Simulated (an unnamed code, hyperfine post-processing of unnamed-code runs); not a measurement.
# Hyperfine shifts in LiVPO4F from spin-polarised DFT

Aim: the shifts that the unpaired electrons of V give to the NMR lines of 7Li, 31P and 19F in LiVPO4F at 340 K.

What was measured: 7Li shift 111 ppm at 330 K, in “Multinuclear NMR Studies of Ion Mobility Pathways in Cathode Materials for Lithium Ion Batteries” (Davis, Ph.D. Thesis, McMaster University, 2011).

Method: DFT, PBEsol+U, plane-wave PAW, default files (PAW set soft_2), collinear spin, scalar-relativistic, in the unnamed code.

Report form: the programs' logs are mostly left out.

## 1. Starting point

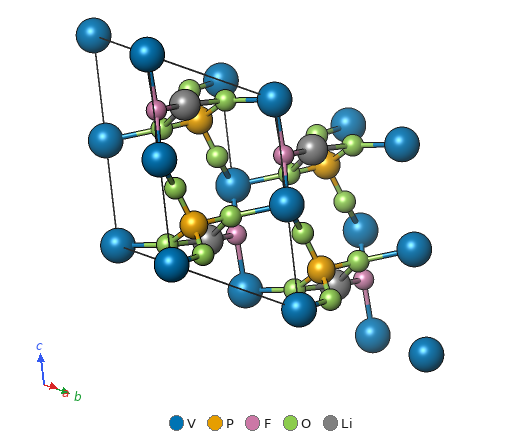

Start, viewed slightly off an axis; vanadium blue, phosphorus orange, fluorine pink, oxygen green, lithium grey. 1×2×1 cells are drawn. Bonds to atoms that aren't drawn are left out. Some periodic images of atoms are drawn too.

The cell is a computed entry of the Materials Project. The atoms were relaxed beforehand at this level of theory at fixed cell, with all moments parallel.

## 2. The ferromagnetic state

The hyperfine field is read from the state with all V moments parallel, which stands for the saturated paramagnet. A Hubbard U holds the open shell closer to the ion than the plain functional does, which changes how much spin reaches the ligands.

Input file input.yaml:

```yaml
crystal:
  lattice:
    - [5.2377348275, 0.0, 0.0]
    - [-0.7322714658, 5.3414430468, 0.0]
    - [-2.3864864848, -2.5055003308, 6.5718911137]
  atoms:
    - { symbol: V, position: [0.0, 0.0, 0.5], spin: 2.0 }
    - { symbol: V, position: [0.0, 0.0, 0.0], spin: 2.0 }
    - { symbol: P, position: [0.6768476624, 0.3558326586, 0.2359162574] }
    - { symbol: P, position: [0.3231523376, 0.6441673414, 0.7640837426] }
    - { symbol: F, position: [0.8757805424, 0.0743185564, 0.7390774541] }
    - { symbol: F, position: [0.1242194576, 0.9256814436, 0.2609225459] }
    - { symbol: O, position: [0.8609780094, 0.3252834967, 0.1046934819] }
    - { symbol: O, position: [0.1390219906, 0.6747165033, 0.8953065181] }
    - { symbol: O, position: [0.2492466945, 0.792063869, 0.6144116715] }
    - { symbol: O, position: [0.7507533055, 0.207936131, 0.3855883285] }
    - { symbol: O, position: [0.6356766287, 0.7490213756, 0.9090382391] }
    - { symbol: O, position: [0.3643233713, 0.2509786244, 0.0909617609] }
    - { symbol: O, position: [0.7006233304, 0.6565078396, 0.343309669] }
    - { symbol: O, position: [0.2993766696, 0.3434921604, 0.656690331] }
    - { symbol: Li, position: [0.7225726578, 0.3768195002, 0.8161199301] }
    - { symbol: Li, position: [0.2774273422, 0.6231804998, 0.1838800699] }
magnetization:
  spin_polarized: true
kpoints:
  mp_grid: { grid: [5, 5, 4] }
scf:
  lower_state_search: "off"
  occupations: { method: fermi_dirac, width: 0.02 }
hamiltonian:
  xc: pbesol
  hubbard: [{ species: V, l: d, u_eff: 3.25 }]
output:
  efg:
    contact_densities: true
    quadrupole_moments_barn: { V: -0.052, O: -0.02558, Li: -0.0401 }
  forces: false
  write_density: true
  write_potential: true
  elf: true
  volumetric_format: npy
```

On the command line:

```
> dft run input.yaml --threads 4 --pin off --max-ram 8192MiB --backend cpu --events-out ev --progress --plain --runs-dir out
```

Run time: 66 s. Hardware: 4 threads of Arm Neoverse V2, shared host; peak memory 1.4 GiB; 4.2 min of CPU time.

The cell holds 4.00 μB on 2 V, so S = 1.00. The contact field is B = (2μ₀/3) μB ρ_s, 7.769 T for 1 e/Å³, and A_iso = γB/(2πS) sums over all ions. The valence part leaves out the polarisation of the shells that the files keep in the core (H has none; for Li and Na most or all inner electrons count as valence):

```csv
site,atom,atoms in cell,links to V,field (T),valence part (T),A_iso (MHz)
Li,15,2,"4 V through links of 93 to 101° (3), 102° (1) and 121 to 126° (2)",0.0676,0.0667,1.12
P,3,2,"4 V through links of 127° (1), 138 to 147° (2) and 149° (1)",1.96,1.92,33.8
F,5,2,bonded to 2 V at 2.01 to 2.03 Å,-0.658,-0.523,-26.4
O(1),7,2,bonded to 1 V at 2.03 Å,-0.385,-0.459,2.22
O(2),9,2,bonded to 1 V at 1.98 Å,-0.905,-0.968,5.23
O(3),11,2,bonded to 1 V at 1.97 Å,-0.883,-1.03,5.10
O(4),13,2,bonded to 1 V at 2.01 Å,-0.803,-0.974,4.64
```

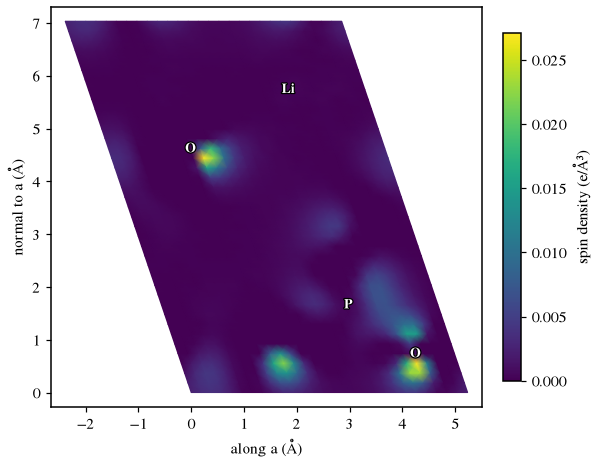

Spin density in the ac plane at fractional y = 0.343, with atoms of P and O and Li within 0.2 Å of it.

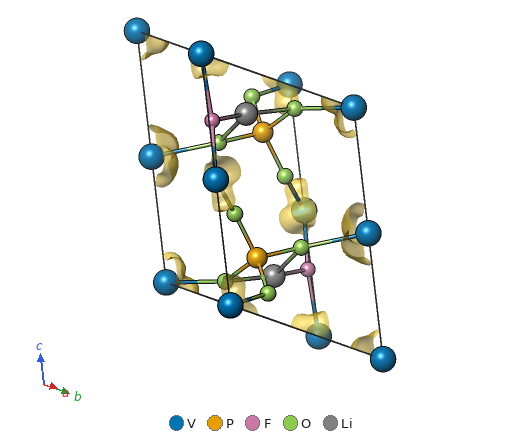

Surface of spin density = 0.19 e/Å³, which holds about 70 % of the integral of its size. Bonds to atoms that aren't drawn are left out.

## 3. One ion reversed at a time

Above the ordering point the moments are not free: their couplings set the Weiss constant, which scales every shift. Reversing one ion measures these couplings, and shows at once how much of each shift that ion sends.

input.yaml, as its differences from that of step 2:

```diff
@@ -6,4 +6,4 @@
   atoms:
-    - { symbol: V, position: [0.0, 0.0, 0.5], spin: 2.0 }
-    - { symbol: V, position: [0.0, 0.0, 0.0], spin: 2.0 }
+    - { symbol: V, position: [0.0, 0.0, 0.5], spin: -1.6 }
+    - { symbol: V, position: [0.0, 0.0, 0.0], spin: 1.5 }
     - { symbol: P, position: [0.6768476624, 0.3558326586, 0.2359162574] }
@@ -37,5 +37 @@
   forces: false
-  write_density: true
-  write_potential: true
-  elf: true
-  volumetric_format: npy
```

Run time: 51 s. Hardware: 4 threads; peak memory 1.5 GiB; 3.3 min of CPU time.

The parallel state has -13754.0116 eV at zero smearing. Each flip reverses one ion with all its periodic images. It gives an energy and, by half the change of the contact field, the share of that set of ions in each shift at 340 K (ppm; atoms of one site can get unlike shares):

```csv
atom reversed,energy (eV),change (meV),Li,P,F,O(1),O(2),O(3),O(4)
V1,-13754.0058,5.8,51,2140,-1040,493,-2690,-104,-2010
V2,-13754.0058,5.8,127,3020,-698,-1510,306,-2220,-105
```

In mean-field theory Θ = ΔE (S + 1) / (6 S k_B), as a plain mean over the flips, not weighted by how often each ion occurs: Θ = 22 K. Couplings between an ion and its own images are missing, but in this cell they lie beyond the nearest magnetic neighbours. Θ = 0 is used for the shifts.

## 4. Other levels of theory

Spin transfer to the ligands hangs on how far the functional delocalises the open shell, so other levels show how much the fields depend on it.

Contact fields (T) with all moments parallel; times on 4 threads of Arm Neoverse V2, shared host. Each level takes the cutoff that its files ask for.

```csv
level,moment (μB),time,Li,P,F,O(1),O(2),O(3)
PBEsol +U V 3.25 eV,4.00,66 s,0.0676,1.96,-0.658,-0.385,-0.905,-0.883
r2SCAN +U V 1 eV,4.00,12 min,0.0581,2.20,0.438,0.0526,-0.373,-0.376
r2SCAN,4.00,2.3 min,0.0623,2.46,0.493,0.144,-0.287,-0.294
```

## 5. From fields to shifts

The shift is δ = B · g μB (S + 1) / (3 k_B (T − Θ)) with g = 2; at 340 K and Θ = 0 K one tesla gives 2634 ppm. The anisotropy is a sum over point dipoles on the V ions, scaled alike; on atoms bound to V, spin in their own p shell adds an anisotropy that this leaves out.

```csv
site,nucleus,δ_iso (ppm),with the calculated Θ,reduced anisotropy (ppm),asymmetry
Li,7Li,178,191,266,0.57
P,31P,5160,5530,-191,0.55
F,19F,-1730,-1860,1720,0.34
O(1),17O,-1010,-1090,1130,0.12
O(2),17O,-2380,-2550,1140,0.09
O(3),17O,-2330,-2490,1220,0.03
O(4),17O,-2110,-2260,1170,0.01
```

The reduced anisotropy is δ_zz − δ_iso, with zz the principal value farthest from δ_iso. The Weiss constant adds its own doubt: exchange couplings from semilocal functionals with a U can miss even their sign, and a Θ lower by 100 K would lower every shift by 23 %.

19F MAS at 7.05 T (282.5 MHz), 60 kHz, 340 K; contact and dipolar shift alone, no orbital or quadrupolar part; lines under 1.5 % of the strongest are left out. Lines of the NMR spectrum (strongest = 100):

```csv
position (ppm),label,intensity
-3220.8,F -7,2.4
-3008.5,F -6,9.1
-2796.1,F -5,27
-2583.8,F -4,63
-2371.4,F -3,100
-2159.1,F -2,80
-1946.7,F -1,65
-1734.4,F centre,35
-1522.0,F +1,42
-1309.7,F +2,42
-1097.3,F +3,28
-884.9,F +4,31
-672.6,F +5,39
-460.2,F +6,33
-247.9,F +7,20
-35.5,F +8,9.4
176.8,F +9,3.6
```

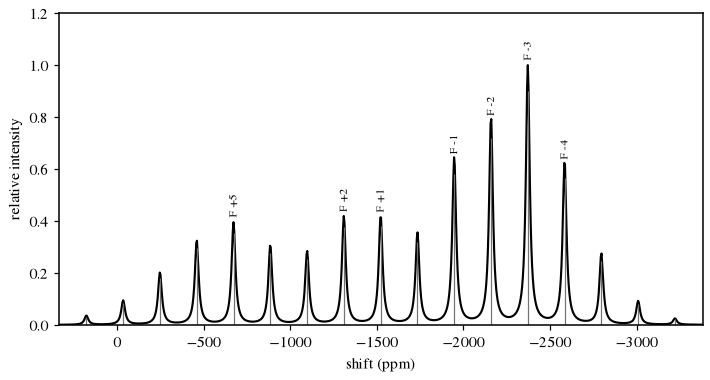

The NMR spectrum, broadened with Lorentzians of width 27 ppm; bars mark the lines.

17O MAS at 7.05 T (40.7 MHz), 60 kHz, 340 K; contact and dipolar shift alone, no orbital or quadrupolar part; lines under 1.5 % of the strongest are left out. NMR lines, with heights relative to the strongest:

```csv
position (ppm),label,intensity
-3858.7,O(2) -1,4.6
-3800.3,O(3) -1,5.2
-3588.5,O(4) -1,4.8
-2487.9,O(1) -1,4.5
-2384.8,O(2) centre,100
-2326.4,O(3) centre,99
-2114.6,O(4) centre,99
-1014.0,O(1) centre,100
-910.9,O(2) +1,3.7
-852.5,O(3) +1,4.1
-640.7,O(4) +1,3.8
459.9,O(1) +1,3.6
```

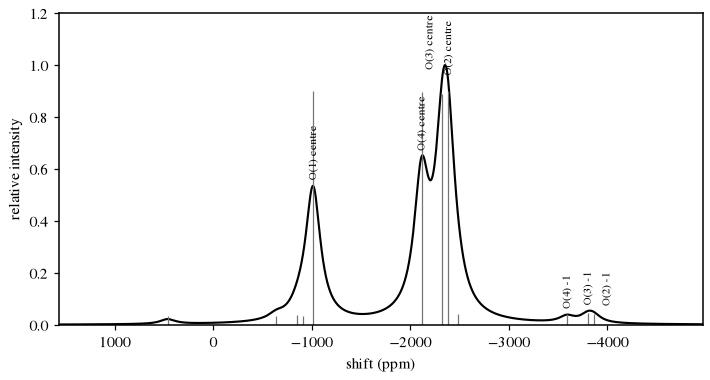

The NMR spectrum, broadened with Lorentzians of width 184 ppm; bars mark the lines.

## 6. Against experiment

```csv
quantity,T (K),measured,calculated
7Li shift (ppm),330,111,183
```

Shifts are scaled to the temperature of each measurement with the Curie law, as no Θ is at hand. Measured shifts also hold the orbital part, which is left out here.

## 7. Outcome

```json
{
  "spin of V": "1.00",
  "Weiss constant, mean field (rough, not used)": "22 K",
  "7Li contact shift at 340 K, Θ = 0 K": "178 ppm",
  "31P contact shift at 340 K, Θ = 0 K": "5160 ppm",
  "19F contact shift at 340 K, Θ = 0 K": "-1730 ppm",
  "17O contact shift at 340 K, Θ = 0 K": "-1010, -2380, -2330, -2110 ppm"
}
```

What this shows: At 340 K the V moments shift 7Li on Li by 178 ppm, 31P on P by 5160 ppm, 19F on F by -1730 ppm, 17O on O(1) by -1010 ppm, 17O on O(2) by -2380 ppm and 17O on O(3) by -2330 ppm, scaled with a pure Curie law. No measured Weiss constant is at hand, and the one from single flips is too rough to scale with, so the shifts are given for a pure Curie law; each 30 K of Θ would move them by about 9 %. The calculated Θ of 22 K would multiply them by 1.07. Over the levels shown that keep the moment, the field at Li runs from 0.0581 T (r2SCAN +U V 1 eV) to 0.0676 T (PBEsol +U V 3.25 eV); among the sites in the table it changes sign at F and O(1). On F and O(1) the levels differ even in sign, so neither size nor sign of that shift is settled. 2 further runs of this session (trial settings, or flips that did not finish) are not shown. All this holds only well above the ordering temperature and the strongest exchange, neither of which is computed. The orbital (chemical) shift and the pseudocontact shift from g anisotropy are not included. The moment is taken as spin only; V in this state can carry an orbital part, which tends to lower the real effective moment. For anions bound to the magnetic ion the point-dipole anisotropy lacks the spin in their own p orbitals, and their lines are broad and relax fast. The dipole sum is for a spherical crystallite; bulk susceptibility, which broadens real lines, and quadrupolar couplings are left out.

[Logs are printed without paths, hosts, clocks, repeated set-up lines and the standing remarks that a program may print on its own settings, such as how far it seeks lower states.]

[Hosts, paths, dates, database ids (printed as entryN), source tags and the programs' standing remarks are cut or masked in the printed files.]
